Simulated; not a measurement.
Single-point calculation of Mg2NiH4 (charge −0.5)

- system: Mg2NiH4 (Imm2, 7 atoms in the cell, total charge −0.5)
- method: DFT PBE, scalar-relativistic, plane waves, PAW, no spin polarisation

The structure derives from a Materials Project entry. Figures and captions count atoms from 1; the log counts them from 0 in places.

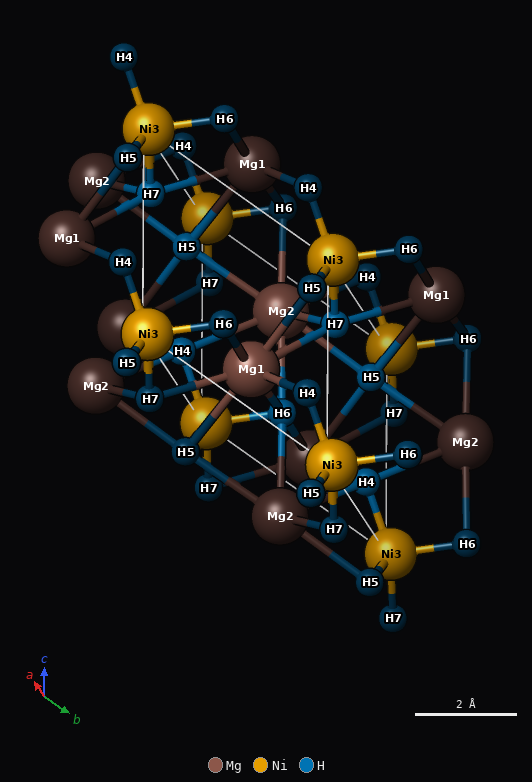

The structure as given in the input (ball-and-stick view of the cell of the calculation, seen at an oblique angle; neighbours outside the cell are drawn fainter; atoms are numbered from 1 in the order of the input).

### Input
```yaml
crystal:
  lattice:
    - [-2.2626250272, 3.164564, 2.2917846966]
    - [2.2626250272, -3.164564, 2.2917846966]
    - [2.2626250272, 3.164564, -2.2917846966]
  atoms:
    - { symbol: Mg, position: [0.759637, 0.509293, 0.250344] }
    - { symbol: Mg, position: [0.258949, 0.509293, 0.749656] }
    - { symbol: Ni, position: [0.038452, 0.038452, 0.0] }
    - { symbol: H, position: [0.180646, 0.948599, 0.232047] }
    - { symbol: H, position: [0.256882, 0.995437, 0.738555] }
    - { symbol: H, position: [0.256882, 0.518327, 0.261445] }
    - { symbol: H, position: [0.716552, 0.948599, 0.767953] }
total_charge: -0.5
basis:
  ecutwfc: 420
  fft_grid_basis: typed
kpoints:
  mp_grid: { grid: [10, 10, 10] }
hamiltonian:
  xc: pbe
  pseudopotentials: { kind: paw }
scf:
  occupations: { method: gaussian, width: 0.05 }
output:
  forces: true
  stress: true
  eigenvalues: true
  bader: true
  write_density: true
  volumetric_format: npy
```

Launch command:
```bash
dft run input.yaml --threads 2 --pin off --max-ram 4096MiB --backend cpu --events-out ev --progress --plain --runs-dir out
```

### Output
```
Engine: dft, aarch64-unknown-linux-gnu
Pseudopotentials: kind: paw
Pseudopotential: Mg, paw, valence charge 10, recommended cutoff 420 eV (normal), Mg.paw
Pseudopotential: Ni, paw, valence charge 18, recommended cutoff 420 eV (normal), Ni.paw
Pseudopotential: H, paw, valence charge 1, recommended cutoff 420 eV (normal), H.paw
Functional definition: PBE
  parameter kappa = 0.804
  parameter beta = 0.06672455060314922
  exchange = pbe_x(kappa = kappa, mu = beta*pi^2/3)
  correlation = pbe_c(beta = beta)
Crystal: 7 atoms, lattice volume = 65.639 Å³
Basis set: ecut = 420 eV, 1271 PW (Γ), exchange–correlation on 64×64×64 points (8 copies of the dense FFT grid, shifted against one another)
Bands: 29, of which v1, the nominal top of the filled ones, is band 21 counted from 1 (20 counted from 0)
Symmetry: 4 space group operations
Space group: Imm2 (ITA 44), of the structure as read, at distance tolerance 4.0e-5 Å
k-points: 171 of 1000 (time reversal used)
Non-local potential: Mg, projectors of the file, l = 0: 3, l = 1: 2, l = 2: 1
Non-local potential: Ni, projectors of the file, l = 0: 3, l = 1: 2, l = 2: 3, l = 3: 1
Non-local potential: H, projectors of the file, l = 0: 2, l = 1: 1
PAW form: soft (Blöchl's): semilocal exchange-correlation on the pseudo side does not see the compensation charge
PAW one-centre angular grid: Mg, 110 points (default); XC on 64 Gauss nodes
PAW one-centre angular grid: Ni, 590 points (default); XC on 64 Gauss nodes
PAW one-centre angular grid: H, 110 points (default); XC on 64 Gauss nodes
Initial density: superposition of atomic densities (neutral atoms scaled as one to the charged cell's electrons: chi_scale 0, normalization atom), corrected by the library's trained network
Initial wavefunctions: pseudopotential atomic-orbital guess
Functional: x = pbe(κ = 0.804, μ = 0.2195149727645171), c = pbe(β = 0.06672455060314922)
SCF iter   1: F=—  HF=-9750.950739 eV  |F-HF|=—  |Δ(HF+E_count)|=         —  Δρ=2.59e-1  dr2=3.53e1  ethr=1.77e-3  ⟨swp⟩=6.3  Hψ=21642  notcnv=0  defer=5
preconditioner: auto → Kerker (q_TF=auto, 2.538 Å⁻¹)  [metal: Δε(μ)=0.024 eV  Ē_g=8.665 eV  σ=0.050 eV  W_gap=0.26  n_scr=14 (ndim 8)  ℏωp=19.7 eV  f_vac=0.007  D(μ)=1.88/eV (n_scr^D=14)]
SCF iter   2: F=—  HF=-9748.700698 eV  |F-HF|=—  |Δ(HF+E_count)|=    2.25e0  Δρ=1.05e-1  dr2=6.78e0  ethr=1.77e-3  ⟨swp⟩=2.0  Hψ=10897  notcnv=0  defer=360
SCF iter   3: F=—  HF=-9748.147177 eV  |F-HF|=—  |Δ(HF+E_count)|=   5.54e-1  Δρ=2.33e-2  dr2=5.19e-1  ethr=1.77e-3  ⟨swp⟩=2.0  Hψ=7575  notcnv=0  defer=364
SCF iter   4: F=—  HF=-9748.097582 eV  |F-HF|=—  |Δ(HF+E_count)|=   4.96e-2  Δρ=3.12e-3  dr2=1.73e-2  ethr=1.22e-3  ⟨swp⟩=2.0  Hψ=6193  notcnv=0  defer=370
SCF iter   5: F=—  HF=-9748.094522 eV  |F-HF|=—  |Δ(HF+E_count)|=   3.06e-3  Δρ=1.07e-3  dr2=1.25e-3  ethr=4.08e-5  ⟨swp⟩=2.0  Hψ=7649  notcnv=0  defer=222
automatic band count: iteration 5 solves 28 bands in place of 29: the levels show a gap, and the empty bands left out lie too high to hold charge; the band table lists the bands solved (type scf.n_extra_bands for more)
SCF iter   6: F=—  HF=-9748.094618 eV  |F-HF|=—  |Δ(HF+E_count)|=   9.64e-5  Δρ=5.31e-4  dr2=2.06e-4  ethr=2.94e-6  ⟨swp⟩=5.9  Hψ=15708  notcnv=0  defer=295
automatic band count: iteration 6 solves 29 bands in place of 28: the levels no longer show a gap clear of their residuals, so the SCF keeps every band
SCF iter   7: F=—  HF=-9748.094634 eV  |F-HF|=—  |Δ(HF+E_count)|=   1.59e-5  Δρ=1.81e-4  dr2=3.36e-5  ethr=4.85e-7  ⟨swp⟩=2.0  Hψ=8839  notcnv=0  defer=291
SCF iter   8: F=—  HF=-9748.094643 eV  |F-HF|=—  |Δ(HF+E_count)|=   8.57e-6  Δρ=7.69e-5  dr2=5.31e-6  ethr=7.91e-8  ⟨swp⟩=2.3  Hψ=6229  notcnv=0  defer=291
SCF iter   9: F=—  HF=-9748.094643 eV  |F-HF|=—  |Δ(HF+E_count)|=   3.92e-7  Δρ=2.09e-5  dr2=3.26e-7  ethr=1.25e-8  ⟨swp⟩=2.1  Hψ=6129  notcnv=0  defer=291
SCF iter  10: F=-9748.094642 eV  HF=-9748.094642 eV  |F-HF|=1.80e-8  |Δ(HF+E_count)|=   9.53e-8  Δρ=8.03e-6  dr2=3.60e-8  ethr=2.35e-10  ⟨swp⟩=8.4  Hψ=23969  notcnv=0
SCF 1 converged in 10 iterations: F = -9748.094642 eV  dr2 = 3.60e-8
  greatest PAW one-centre occupation: 1.000 electrons in one spin orbital (limit 2), on the Ni atom at site 2 (counted from 0), in its partial waves of l = 1
```

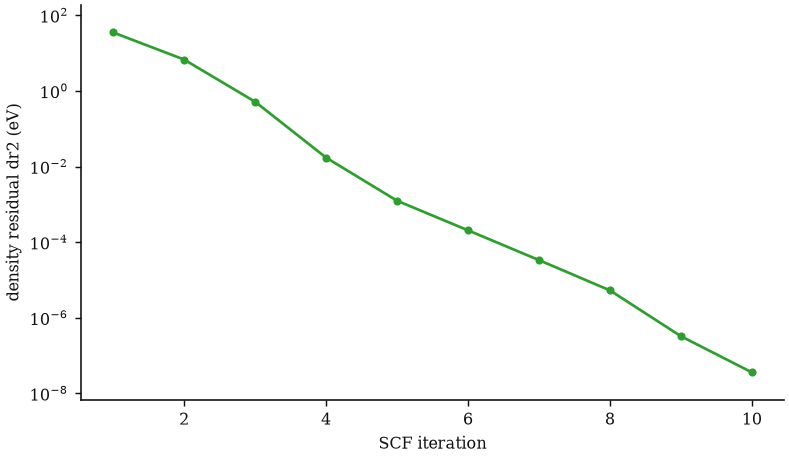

Convergence of the self-consistent field: density residual dr2 against the SCF iteration. The residual falls at every step.

```
SCF converged after 10 iterations
Free energy (F): -9748.094642 eV
Harris-Foulkes:  -9748.094642 eV  (|F-HF|=1.80e-8)
Internal energy: -9748.093118 eV  (E = F + TS)
E sigma→0 (E₀):  -9748.093880 eV
Entropy (-TS):   -0.001525 eV (-0.218 meV/atom)
Fermi energy:    8.666761 eV
--- Per-component energies (eV) ---
  E_band       = -1164.913137
  E_kinetic    = 498.018500
  E_local      = -8240.547573  (includes V_loc(G=0)·N_el)
  E_nonlocal   = 828.981980
  E_hartree    = 3284.493162
  E_xc         = -185.739794
  E_vxc        = -240.020165  (∫ρ·V_xc dr)
  E_paw        = -2214.686817  (= ΣΔE_a)
  E_vpaw       = -580.342595  (= ΣTr[D̂ρ^β])
  E_aug_tail   = -0.004691  (compensation charges beyond the density's cutoff)
  E_ewald      = -3718.607884
  E_smearing   = -0.001525  (= −TS)
  E_closure    = -0.000000  (closes the sum)
  E_deformation_potential = -6.940356  (in the stress; not in F)
  Σ components = -9748.094642   (vs F -9748.094642, Δ=0.00e0)
--- Forces (eV/Å), atoms counted from 1 ---
  atom   1  Mg     0.00000000     0.03895399    -0.06827665
  atom   2  Mg     0.00000000    -0.03895399    -0.06827665
  atom   3  Ni     0.00000000     0.00000000    -0.32668361
  atom   4  H      0.00000000     0.20595777     0.09570362
  atom   5  H     -0.05197730    -0.00000000     0.13588860
  atom   6  H      0.05197730    -0.00000000     0.13588860
  atom   7  H      0.00000000    -0.20595777     0.09570362
  max |Σ_I F_I| component: 5.25e-5 eV/Å
--- Stress (GPa, compression-positive) ---
       -2.435050       0.000000       0.000000
        0.000000      -2.619551       0.000000
        0.000000       0.000000      -3.391604
  P = ⅓ Tr σ = -2.8154 GPa (-28.154 kbar)
--- Band table (eV; the first three rows and the last of 171) ---
  k-point 0: bands = ["-96.1201", "-68.7753", "-68.7725", "-56.6590", "-56.4938", "-56.4344", "-35.5372", "-35.5318", "-35.5258", "-35.5251", "-35.5191", "-35.5101", "-2.7160", "2.7284", "2.9488", "2.9965", "4.7108", "4.9234", "5.4878", "7.1011", "7.2255", "10.6044", "10.9731", "11.0461", "11.3676", "12.1683", "13.0713", "13.3213", "13.5403"]
  k-point 1: bands = ["-96.1201", "-68.7752", "-68.7726", "-56.6590", "-56.4938", "-56.4344", "-35.5370", "-35.5315", "-35.5255", "-35.5254", "-35.5194", "-35.5105", "-2.6159", "2.5775", "2.8848", "3.0475", "4.7005", "4.9251", "5.4370", "6.8296", "7.2063", "10.7185", "10.8994", "10.9694", "11.2177", "12.5119", "12.5501", "13.3640", "13.8015"]
  k-point 2: bands = ["-96.1201", "-68.7750", "-68.7728", "-56.6590", "-56.4938", "-56.4344", "-35.5362", "-35.5306", "-35.5264", "-35.5244", "-35.5204", "-35.5116", "-2.3183", "2.1642", "2.6768", "3.1755", "4.6690", "4.9446", "5.2723", "6.4319", "7.0829", "10.2426", "10.6461", "11.2957", "11.6015", "11.8216", "12.7659", "13.5075", "14.9267"]
  k-point 170: bands = ["-96.1201", "-68.7742", "-68.7736", "-56.6590", "-56.4938", "-56.4344", "-35.5391", "-35.5338", "-35.5291", "-35.5236", "-35.5176", "-35.5076", "0.0932", "0.6713", "1.3225", "2.6819", "4.4912", "5.0198", "5.1198", "5.5440", "5.8862", "7.6402", "9.1331", "13.8097", "14.1207", "15.5610", "16.3211", "16.6207", "17.1527"]
--- Bader charges: 7 sites ---
  site symbol  charge [e]  shift [e]
     0     Mg      1.5518     0.0002
     1     Mg      1.5518     0.0002
     2     Ni     -1.0066     0.0077
     3      H     -0.6705     0.0020
     4      H     -0.6280     0.0020
     5      H     -0.6281     0.0020
     6      H     -0.6705     0.0020
  estimated error of the sums over rays = 7.1e-4 e
```

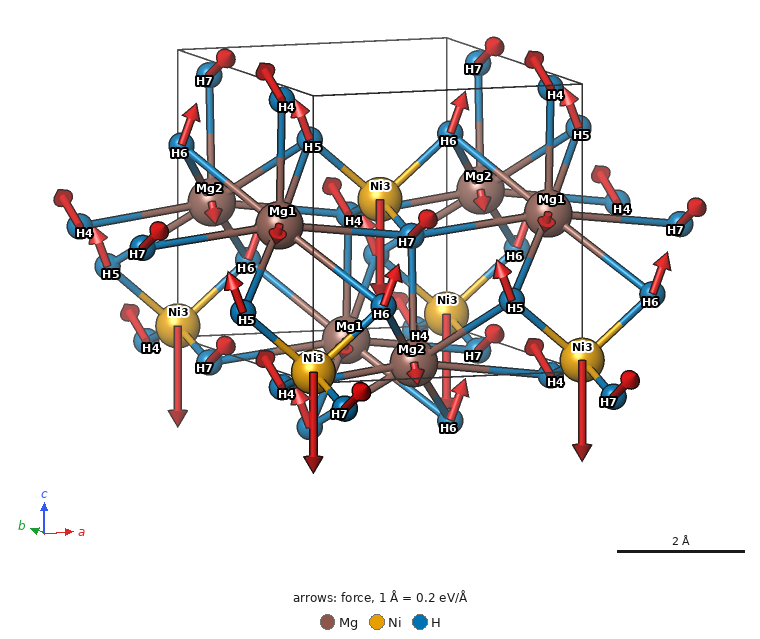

Forces on the atoms as red arrows (ball-and-stick view of the cell 2 times as large as that of the calculation, set on its symmetry axes, seen slightly off an axis; bonded neighbours outside the cell are drawn too; atoms are numbered from 1 in the order of the input). The largest act on Ni3 (0.33 eV/Å); H4, H7 (0.23 eV/Å); H5, H6 (0.15 eV/Å). The geometry is not a stationary point of this energy.

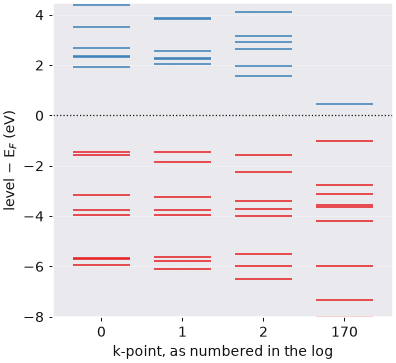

Kohn–Sham levels near the Fermi level (dotted) at the few k-points that the log prints; levels within 0.02 eV of each other stand side by side. The system is metallic on the full mesh.

### Summary

- outcome: converged
- space group (tolerance 0.01 Å): Imm2 (44)
- electrons treated: 42.500
- free energy: −9748.0946 eV
- Fermi energy: 8.667 eV
- gap on the k-point mesh: none (metallic)
- pressure: −2.82 GPa
- largest force (length of the vector): 0.327 eV/Å
- hardware: 2 threads of Arm Neoverse N1, 98 GiB of memory available, shared host
- wall time: 97 s (CPU time 3.2 min)
- peak memory: 0.56 GiB

### Remarks

The run has no spin polarisation, so a magnetic state may lie lower.
